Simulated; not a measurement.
**hypothetical TlNiI3: parallel and opposed starts**

Aim: find out whether hypothetical TlNiI3 carries moments, and which collinear order costs least.

Program: an electronic-structure code. Level of theory: r²SCAN with U = 1.8 eV on Ni d; plane-wave spin-polarised DFT, collinear, default PAW files, relaxation of atoms and cell. Results are calculated unless marked as measured.

## 1. Set-up

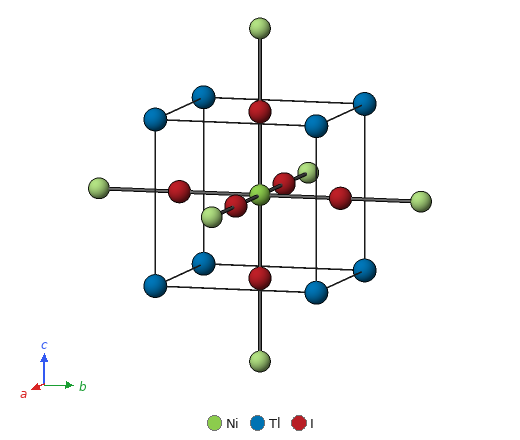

Start, viewed slightly off an axis; nickel green, thallium blue, iodine red. Some periodic images of atoms are drawn too.

Structure file:

```cif
data_structure
_symmetry_space_group_name_H-M 'Pm-3m'
_symmetry_Int_Tables_number 221
_cell_length_a 5.5365
_cell_length_b 5.5365
_cell_length_c 5.5365
_cell_angle_alpha 90.000
_cell_angle_beta 90.000
_cell_angle_gamma 90.000
_cell_volume 169.71
loop_
_atom_site_label
_atom_site_type_symbol
_atom_site_symmetry_multiplicity
_atom_site_Wyckoff_symbol
_atom_site_fract_x
_atom_site_fract_y
_atom_site_fract_z
_atom_site_occupancy
Ni1 Ni 1 b 0.50000 0.50000 0.50000 1
Tl1 Tl 1 a 0.00000 0.00000 0.00000 1
I1 I 3 c 0.00000 0.50000 0.50000 1
```

## 2. Coarse relaxation

Lattice and positions are set free, within the symmetry that the program keeps.

Contents of input.yaml:

```yaml
crystal:
  lattice:
    - [5.536465, 0.0, 0.0]
    - [0.0, 5.536465, 0.0]
    - [0.0, 0.0, 5.536465]
  atoms:
    - { symbol: Ni, position: [0.5, 0.5, 0.5], spin: 2.0 }
    - { symbol: Tl, position: [0.0, 0.0, 0.0] }
    - { symbol: I, position: [0.0, 0.5, 0.5] }
    - { symbol: I, position: [0.5, 0.5, 0.0] }
    - { symbol: I, position: [0.5, 0.0, 0.5] }
magnetization:
  spin_polarized: true
kpoints:
  mp_grid: { grid: [4, 4, 4] }
hamiltonian:
  xc: r2scan
  hubbard: { sites: [{ species: Ni, l: d, u_eff: 1.8 }] }
scf:
  occupations: { method: fermi_dirac, width: 0.02 }
  lower_state_search: "off"
relax:
  adjacent_minimum: "off"
  f_tol: 0.05
  max_steps: 40
  cell: { stress_tol: 0.5 }
```

Command:

```bash
$ dft run input.yaml --threads 2 --pin off --max-ram 5120MiB --backend cpu --events-out ev --progress --plain --runs-dir out
```

Numbers of over 12 decimals in the logs are rounded to 6 here.

The log of the run:

```text
Ni: projections on atomic orbitals take those of the free atom [Ne] 3s2 3p6 3d8 4s2, of charge +0.00 (hamiltonian.pseudopotentials.projection_atoms); the dataset's partial waves leave at most 1.6e-6 of an orbital's norm unspanned inside its sphere
Tl: projections on atomic orbitals take those of the free atom [Xe 4f14] 5d10 6s2 6p1, of charge +0.00 (hamiltonian.pseudopotentials.projection_atoms); the dataset's partial waves leave at most 3.0e-5 of an orbital's norm unspanned inside its sphere
I: projections on atomic orbitals take those of the free atom [Kr] 4d10 5s2 5p5, of charge +0.00 (hamiltonian.pseudopotentials.projection_atoms); the dataset's partial waves leave at most 9.4e-6 of an orbital's norm unspanned inside its sphere
Engine: dft, aarch64-unknown-linux-gnu
Pseudopotentials: kind: paw
Pseudopotential: Ni, paw, valence charge 18, recommended cutoff 500 eV (meta_gga), Ni.paw
Pseudopotential: Tl, paw, valence charge 13, recommended cutoff 500 eV (meta_gga), Tl.paw
Pseudopotential: I, paw, valence charge 17, recommended cutoff 500 eV (meta_gga), I.paw
Functional definition: r2SCAN
  parameter k0 = 0.174
  parameter k1 = 0.065
  parameter a1 = 4.9479
  exchange = r2scan_x(k0 = k0, k1 = k1, a1 = a1)
  correlation = r2scan_c
Crystal: 5 atoms, lattice volume = 169.706 Å³
Basis set: ecut = 500 eV, 4337 PW (Γ), exchange–correlation on 180×180×180 points (64 copies of the dense FFT grid, shifted against one another)
Bands: 51, of which v1, the nominal top of the filled ones, is band 41 counted from 1 (40 counted from 0)
Symmetry: 48 space group operations
Space group: Pm-3m (ITA 221), of the structure as read, at distance tolerance 5.5e-5 Å
Magnetic group: BNS 221.92 (UNI 1594), of the structure as read, at distance tolerance 5.5e-5 Å
k-points: 10 of 64
Non-local potential: Ni, projectors of the file, l = 0: 3, l = 1: 2, l = 2: 3, l = 3: 1
Non-local potential: Tl, projectors of the file, l = 0: 2, l = 1: 2, l = 2: 2, l = 3: 1
Non-local potential: I, projectors of the file, l = 0: 2, l = 1: 2, l = 2: 2, l = 3: 2
PAW form: soft (Blöchl's): semilocal exchange-correlation on the pseudo side does not see the compensation charge
PAW frozen core: Ni, regenerated for the run's functional (the file was generated under x = pbe(κ = 0.804, μ = 0.219515), c = pbe(β = 0.066725))
PAW frozen core: Tl, regenerated for the run's functional (the file was generated under x = pbe(κ = 0.804, μ = 0.219515), c = pbe(β = 0.066725))
PAW frozen core: I, regenerated for the run's functional (the file was generated under x = pbe(κ = 0.804, μ = 0.219515), c = pbe(β = 0.066725))
PAW one-centre angular grid: Ni, 590 points (default); XC on 160 Gauss nodes
PAW one-centre angular grid: Tl, 590 points (default); XC on 160 Gauss nodes
PAW one-centre angular grid: I, 590 points (default); XC on 160 Gauss nodes
Initial density: superposition of atomic densities (chi_scale 0.1, normalization cell, long waves kept (reshape's long-wave potential 0.02 eV rms))
Starting moments: Σ|m| = 2 μB on 1 of 5 sites
Initial wavefunctions: pseudopotential atomic-orbital guess
Functional: x = r2scan, c = r2scan; τ floored in thin density (d = 2e-4 eV/Å³)
SCF iter   1: F=-39867.650924 eV  HF=-39891.453956 eV  |F-HF|=2.38e1  |Δ(HF+E_count)|=         —  Δρ=1.25e-1 (↑1.57e-2 ↓1.25e-1)  dr2=2.77e1  dr2_τ=7.71e-2  dr2_m=5.60e0  M=0.797 μB ∫|m|=0.810 μB  β_m=0.30  ethr=3.10e-3  ⟨swp⟩=8.3  Hψ=4386  notcnv=0
preconditioner: auto → Kerker (q_TF=auto, 2.417 Å⁻¹)  [metal: Δε(μ)=0.071 eV  Ē_g=11.906 eV  σ=0.020 eV  W_gap=0.49  n_scr=32 (ndim 8)  ℏωp=18.9 eV  f_vac=0.034  D(μ)=9.07/eV (n_scr^D=80)]
spin=Collinear: Kerker preconditioning applied to the charge; magnetization (m = ρ↑ − ρ↓) channel mixes plain (no charge-response kernel on spin).
[...]
SCF iter  21: F=-39889.207564 eV  HF=-39889.207564 eV  |F-HF|=8.64e-8  |Δ(HF+E_count)|=   8.65e-8  Δρ=4.24e-6 (↑2.97e-6 ↓4.24e-6)  dr2=5.29e-8  dr2_τ=2.36e-10  dr2_m=1.90e-9  M=2.000 μB ∫|m|=2.013 μB  ethr=1.22e-10  ⟨swp⟩=4.0  Hψ=2999  notcnv=0
SCF 1 converged in 21 iterations: F = -39889.207564 eV  dr2 = 5.29e-8
[...]
relax step   1: F+E_penalty+E_count = -39889.20756432 eV  Δ(F+E_penalty+E_count) = +0.000e0 eV  max|allowed force component| = 3.099e-28 eV/Å  Δτ_max = 0.0000 Å  P = +0.546 GPa  Ω = 169.706 Å³  (21 SCF iters, dr2 threshold 1.00e-7 eV, accepted)
[...]
relax step   2: F+E_penalty+E_count = -39889.21195057 eV  Δ(F+E_penalty+E_count) = -4.386e-3 eV  max|allowed force component| = 1.641e-29 eV/Å  Δτ_max = 0.0000 Å  P = +0.135 GPa  Ω = 172.049 Å³  energy of the carried Pulay correction = -5.560e-4 eV  (7 SCF iters, dr2 threshold 5.00e-7 eV, accepted)
[...]
relax step   3: F+E_penalty+E_count = -39889.21251942 eV  Δ(F+E_penalty+E_count) = -5.688e-4 eV  max|allowed force component| = 4.541e-29 eV/Å  Δτ_max = 0.0000 Å  P = +0.138 GPa  Ω = 172.049 Å³  stress off target by 1.38e-1 GPa  SCF on the basis re-selected at this cell (its energy is not comparable with the rows above)  (6 SCF iters)
basis re-selected at this cell: Δ(F+E_penalty+E_count) = -5.688e-4 eV, ΔP = +0.003 GPa vs the last step (what re-selecting the basis moved, of the pressure what is left beyond the Pulay correction that the steps carried, after the strain that the cell walked since its last selection, with what the two solves' SCF thresholds leave and, on support functions, any second-order correction that the steps lacked; it is no m [...]
SCF converged after 6 iterations
Stability not checked: this state was not tested for a lower state beside it, because the mixer in use, unlike msr1, does not test its closes by its own steps (another_mixer; see scf.mixing.algorithm and scf.lower_state_search)
Magnetization: 1.9999 μB (42.0000 up, 40.0000 down)
Absolute magnetization: 2.0103 μB (∫|ρ↑−ρ↓|, with the PAW one-centre terms)
Spin contamination: 0.0048 ħ² per cell (⟨S²⟩ above its minimum at these occupations)
Per-site moments (μB) at R_I (Å): [(1.636065, 1.147127), (-0.00157801, 1.622282), (0.078796, 1.147127), (0.078796, 1.147127), (0.078796, 1.147127)]
Free energy (F): -39889.212519 eV
Harris-Foulkes:  -39889.212519 eV  (|F-HF|=1.01e-8)
Internal energy: -39889.212208 eV  (E = F + TS)
E sigma→0 (E₀):  -39889.212363 eV
Entropy (-TS):   -0.000312 eV (-0.062 meV/atom)
Fermi energy:    6.322533 eV
--- Per-component energies (eV) ---
  E_band       = -1724.693997
  E_kinetic    = 1171.854463
  E_local      = -12642.118897  (includes V_loc(G=0)·N_el)
  E_nonlocal   = 694.837737
  E_hartree    = 5912.813038
  E_xc         = -656.422254
  E_vxc        = -685.756359  (∫ρ·V_xc dr)
  E_hubbard    = 0.321335  (on-site DFT+U / exact-exchange correction)
  E_vhub       = -6.921008  (the Hubbard potential's part of the band-sum identity)
  E_paw        = -26354.992866  (= ΣΔE_a)
  E_vpaw       = -2126.392531  (= ΣTr[D̂ρ^β])
  E_aug_tail   = 0.000155  (compensation charges beyond the density's cutoff)
  E_vtau       = 44.172508  (kinetic-family band-sum trace: ∫τ·v_τ [+ j·A + Jᵃ·Aᵃ] dr)
  E_ewald      = -8016.463770
  E_core_change = 0.958851  (= ΣΔE_core)
  E_smearing   = -0.000312  (= −TS)
  E_closure    = 0.000000  (closes the sum)
  Σ components = -39889.212519   (vs F -39889.212519, Δ=0.00e0)
--- Forces (eV/Å), atoms counted from 1 ---
  atom   1  Ni     0.00000000     0.00000000    -0.00000000
  atom   2  Tl     0.00000000     0.00000000     0.00000000
  atom   3  I     -0.00000000     0.00000000     0.00000000
  atom   4  I     -0.00000000     0.00000000     0.00000000
  atom   5  I      0.00000000     0.00000000     0.00000000
  max |Σ_I F_I| component: 6.74e-29 eV/Å
--- Stress (GPa, compression-positive) ---
        0.138128       0.000000       0.000000
        0.000000       0.138128       0.000000
        0.000000       0.000000       0.138128
  P = ⅓ Tr σ = 0.1381 GPa (1.381 kbar)
Occupation matrices written to <dir>
--- Relaxed structure (2 steps of the walk, 2 accepted, 1 SCFs on fresh bases) ---
  F+E_penalty+E_count = -39889.21251942 eV   max|allowed force component| = 4.541e-29 eV/Å   (the final SCF, on the basis selected at the relaxed cell)
  cell:  # Å, volume = 172.0491 Å³
    - [5.561827, 0, 0]
    - [0, 5.561827, 0.0]
    - [0, 0.0, 5.561827]
  atoms:
    - { symbol: Ni, position: [0.5, 0.5, 0.5] }
    - { symbol: Tl, position: [0, 0, 0] }
    - { symbol: I, position: [0, 0.5, 0.5] }
    - { symbol: I, position: [0.5, 0.5, 0] }
    - { symbol: I, position: [0.5, 0, 0.5] }
```

The job ended after 47 s (2 threads of Arm Neoverse V2, shared host; peak memory 1.1 GiB; 92 s of CPU time).

Step by step:

| step | energy less that of the first step (eV) | largest force component (eV/Å) | pressure (GPa) | volume (Å³) |
| --- | --- | --- | --- | --- |
| 1 | 0.0000 | 0.0000 | 0.55 | 169.71 |
| 2 | -0.0044 | 0.0000 | 0.14 | 172.05 |
| 3* | -0.0050 | 0.0000 | 0.14 | 172.05 |

Relaxation steps marked * repeat the geometry before them on a plane-wave basis chosen anew for their cell, so energy and pressure can jump there.

The run keeps the 48 symmetry operations that it works with, so distortions that break them were not tested.

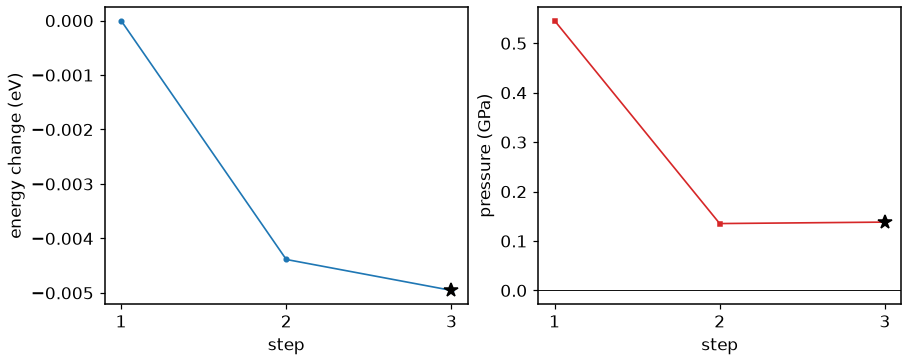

Energy and pressure along the relaxation. Stars mark steps on a basis chosen anew.

| conventional cell, symmetrised | before | after | change |
| --- | --- | --- | --- |
| a (Å) | 5.536 | 5.562 | +0.5 % |
| b (Å) | 5.536 | 5.562 | +0.5 % |
| c (Å) | 5.536 | 5.562 | +0.5 % |
| volume (Å³/atom) | 33.94 | 34.41 | +1.4 % |

Final coordinates:

```xyz
5
Lattice="5.5618 0.0000 0.0000 0.0000 5.5618 0.0000 0.0000 0.0000 5.5618" Properties=species:S:1:pos:R:3 pbc="T T T"
Ni    2.7809    2.7809    2.7809
Tl    0.0000    0.0000    0.0000
I     0.0000    2.7809    2.7809
I     2.7809    2.7809    0.0000
I     2.7809    0.0000    2.7809
```

The relaxation ends with a pressure of 0.14 GPa.

## 3. Relaxation

This relaxation starts from the cell in which the run before ended, with a plane-wave basis chosen for that cell.

input.yaml, the sections that differ from step 2:

```yaml
crystal:
  lattice:
    - [5.56182709, 0.0, 0.0]
    - [0.0, 5.56182709, 0.0]
    - [0.0, 0.0, 5.56182709]
  atoms:
    - { symbol: Ni, position: [0.5, 0.5, 0.5], spin: 2.0 }
    - { symbol: Tl, position: [0.0, 0.0, 0.0] }
    - { symbol: I, position: [0.0, 0.5, 0.5] }
    - { symbol: I, position: [0.5, 0.5, 0.0] }
    - { symbol: I, position: [0.5, 0.0, 0.5] }
relax:
  adjacent_minimum: "off"
  f_tol: 0.01
  max_steps: 60
  cell: {}
# magnetization, kpoints, hamiltonian, scf: as in step 2
```

The log of the run:

```text
[...]
Crystal: 5 atoms, lattice volume = 172.049 Å³
Basis set: ecut = 500 eV, 4385 PW (Γ), exchange–correlation on 180×180×180 points (64 copies of the dense FFT grid, shifted against one another)
Bands: 51, of which v1, the nominal top of the filled ones, is band 41 counted from 1 (40 counted from 0)
Symmetry: 48 space group operations
[...]
k-points: 10 of 64
[...]
Starting moments: Σ|m| = 2 μB on 1 of 5 sites
[...]
SCF iter   1: F=-39867.431728 eV  HF=-39891.437889 eV  |F-HF|=2.40e1  |Δ(HF+E_count)|=         —  Δρ=1.24e-1 (↑1.56e-2 ↓1.24e-1)  dr2=2.79e1  dr2_τ=7.72e-2  dr2_m=5.63e0  M=0.802 μB ∫|m|=0.815 μB  β_m=0.30  ethr=3.10e-3  ⟨swp⟩=8.3  Hψ=4371  notcnv=0  defer=1
[...]
SCF iter  21: F=-39889.212519 eV  HF=-39889.212519 eV  |F-HF|=8.81e-8  |Δ(HF+E_count)|=   8.32e-8  Δρ=4.17e-6 (↑3.03e-6 ↓4.17e-6)  dr2=5.47e-8  dr2_τ=2.47e-10  dr2_m=1.34e-9  M=2.000 μB ∫|m|=2.013 μB  ethr=1.22e-10  ⟨swp⟩=4.0  Hψ=2978  notcnv=0
SCF 1 converged in 21 iterations: F = -39889.212519 eV  dr2 = 5.47e-8
[...]
relax step   1: F+E_penalty+E_count = -39889.21251939 eV  Δ(F+E_penalty+E_count) = +0.000e0 eV  max|allowed force component| = 3.471e-29 eV/Å  Δτ_max = 0.0000 Å  P = +0.138 GPa  Ω = 172.049 Å³  (21 SCF iters, dr2 threshold 1.00e-7 eV, accepted)
[...]
relax step   2: F+E_penalty+E_count = -39889.21270700 eV  Δ(F+E_penalty+E_count) = -1.876e-4 eV  max|allowed force component| = 5.501e-29 eV/Å  Δτ_max = 0.0000 Å  P = +0.037 GPa  Ω = 172.652 Å³  energy of the carried Pulay correction = -1.423e-4 eV  (7 SCF iters, dr2 threshold 4.79e-8 eV, accepted)
[...]
relax step   3: F+E_penalty+E_count = -39889.21286881 eV  Δ(F+E_penalty+E_count) = -1.618e-4 eV  max|allowed force component| = 6.784e-29 eV/Å  Δτ_max = 0.0000 Å  P = +0.038 GPa  Ω = 172.652 Å³  stress off target by 3.82e-2 GPa  SCF on the basis re-selected at this cell (its energy is not comparable with the rows above)  (7 SCF iters)
[...]
SCF converged after 7 iterations
[...]
Magnetization: 1.9999 μB (42.0000 up, 40.0000 down)
Absolute magnetization: 2.0104 μB (∫|ρ↑−ρ↓|, with the PAW one-centre terms)
[...]
Per-site moments (μB) at R_I (Å): [(1.637409, 1.148465), (-0.00159023, 1.624175), (0.078666, 1.148465), (0.078666, 1.148465), (0.078666, 1.148465)]
Free energy (F): -39889.212869 eV
[...]
Internal energy: -39889.212581 eV  (E = F + TS)
E sigma→0 (E₀):  -39889.212725 eV
Entropy (-TS):   -0.000288 eV (-0.058 meV/atom)
Fermi energy:    6.278203 eV
[...]
--- Stress (GPa, compression-positive) ---
        0.038218      -0.000000       0.000000
       -0.000000       0.038218       0.000000
        0.000000       0.000000       0.038218
  P = ⅓ Tr σ = 0.0382 GPa (0.382 kbar)
Occupation matrices written to <dir>
--- Relaxed structure (2 steps of the walk, 2 accepted, 1 SCFs on fresh bases) ---
[...]
cell:  # Å, volume = 172.6520 Å³
    - [5.568316, 0, 0.0]
    - [0, 5.568316, 0.0]
    - [0.0, 0.0, 5.568316]
  atoms:
    - { symbol: Ni, position: [0.500000, 0.500000, 0.500000] }
    - { symbol: Tl, position: [0, 0, 0] }
    - { symbol: I, position: [0, 0.500000, 0.500000] }
    - { symbol: I, position: [0.500000, 0.500000, 0] }
    - { symbol: I, position: [0.500000, 0, 0.500000] }
```

Elapsed: 48 s, on 2 threads; peak memory 1.1 GiB.

The steps of the relaxation:

| step | energy less that of the first step (eV) | largest force component (eV/Å) | pressure (GPa) | volume (Å³) |
| --- | --- | --- | --- | --- |
| 1 | 0.0000 | 0.0000 | 0.14 | 172.05 |
| 2 | -0.0002 | 0.0000 | 0.04 | 172.65 |
| 3* | -0.0004 | 0.0000 | 0.04 | 172.65 |

Relaxation steps marked * repeat the geometry before them on a plane-wave basis chosen anew for their cell, so energy and pressure can jump there.

The run keeps the 48 symmetry operations that it works with, so distortions that break them were not tested.

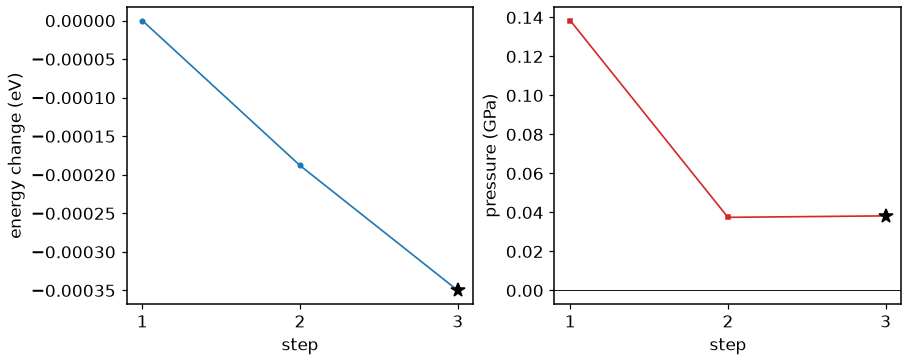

Energy and pressure along the relaxation. Stars mark steps on a basis chosen anew.

| conventional cell, symmetrised | before | after | change |
| --- | --- | --- | --- |
| a (Å) | 5.562 | 5.568 | +0.1 % |
| b (Å) | 5.562 | 5.568 | +0.1 % |
| c (Å) | 5.562 | 5.568 | +0.1 % |
| volume (Å³/atom) | 34.41 | 34.53 | +0.4 % |

The relaxed structure:

```cif
data_structure
_symmetry_space_group_name_H-M 'P 1'
_symmetry_Int_Tables_number 1
_cell_length_a 5.5683
_cell_length_b 5.5683
_cell_length_c 5.5683
_cell_angle_alpha 90.000
_cell_angle_beta 90.000
_cell_angle_gamma 90.000
_cell_volume 172.65
loop_
_atom_site_label
_atom_site_type_symbol
_atom_site_fract_x
_atom_site_fract_y
_atom_site_fract_z
_atom_site_occupancy
Ni1 Ni 0.50000 0.50000 0.50000 1
Tl2 Tl 0.00000 0.00000 0.00000 1
I3 I 0.00000 0.50000 0.50000 1
I4 I 0.50000 0.50000 0.00000 1
I5 I 0.50000 0.00000 0.50000 1
```

The cell grew by 0.4 % in volume.

(Continued in part 2 of 3.)

[Logs and program files are shortened in this print: banners, set-up blocks, solver, clock and traceback lines can be left out without a mark of their own.]

[Logs are printed without paths, hosts, clocks, repeated set-up lines and the standing remarks that a program may print on its own settings, such as how far it seeks lower states.]

[Hosts, paths, dates, database ids (printed as entryN), source tags and the programs' standing remarks are cut or masked in the printed files.]

[Where a cell is said to come from a database of computed structures, the database is the Materials Project.]
